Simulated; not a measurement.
# Density of states of CBrF₃

CBrF₃ (space group P2₁/c, No. 14), a = 7.962 Å, b = 5.853 Å, c = 8.146 Å and β = 111.7°. Computed with PBEsol (a plane-wave cutoff of 420 eV and 4 × 4 × 4 k-points); the density of states was taken on 6 × 6 × 6 k-points. The curves are smoothed (Gaussian, σ = 0.1 eV). Zero is the top of the valence band.

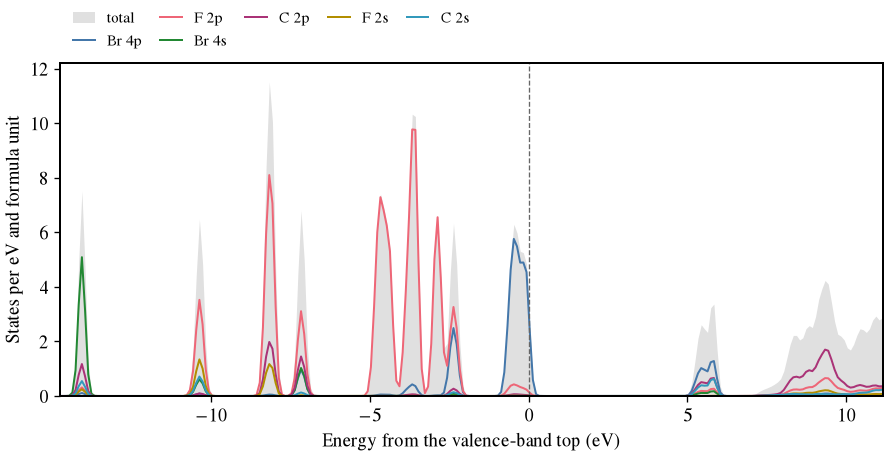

At the top of the valence band, within 1 eV of its edge, the states are nearly all Br 4p (92 %). Above the gap of 5.2 eV, the first 1.5 eV of empty states are a mix of Br 4p (39 %), C 2p (20 %) and C 2s (17 %). The highest peak of filled states in the plot, at about −8.2 eV, is mainly F 2p (70 %) with C 2p (17 %) and F 2s (10 %). The filled states in the plot form eight groups, at least 0.5 eV from each other: 4 electrons per formula unit between −0.7 and 0.0 eV (Br 4p leads), 4 electrons per formula unit between −3.0 and −2.3 eV (F 2p leads), 4 electrons per formula unit between −3.9 and −3.6 eV (F 2p leads), 4 electrons per formula unit between −4.9 and −4.4 eV (F 2p leads), 2 electrons per formula unit between −7.3 and −7.1 eV (F 2p leads), 4 electrons per formula unit between −8.3 and −8.1 eV (F 2p leads), 2 electrons per formula unit between −10.6 and −10.3 eV (F 2p leads) and 2 electrons per formula unit between −14.2 and −14.0 eV (Br 4s leads).

PBEsol as a rule gives too small a gap.

The run (SCF, bands and DOS, PBEsol, CBrF3, 20 atoms, k-mesh 4×4×4, cutoff 420 eV, dense mesh 6×6×6) took 3.6 min on 2 threads of Arm Neoverse V1, shared host.
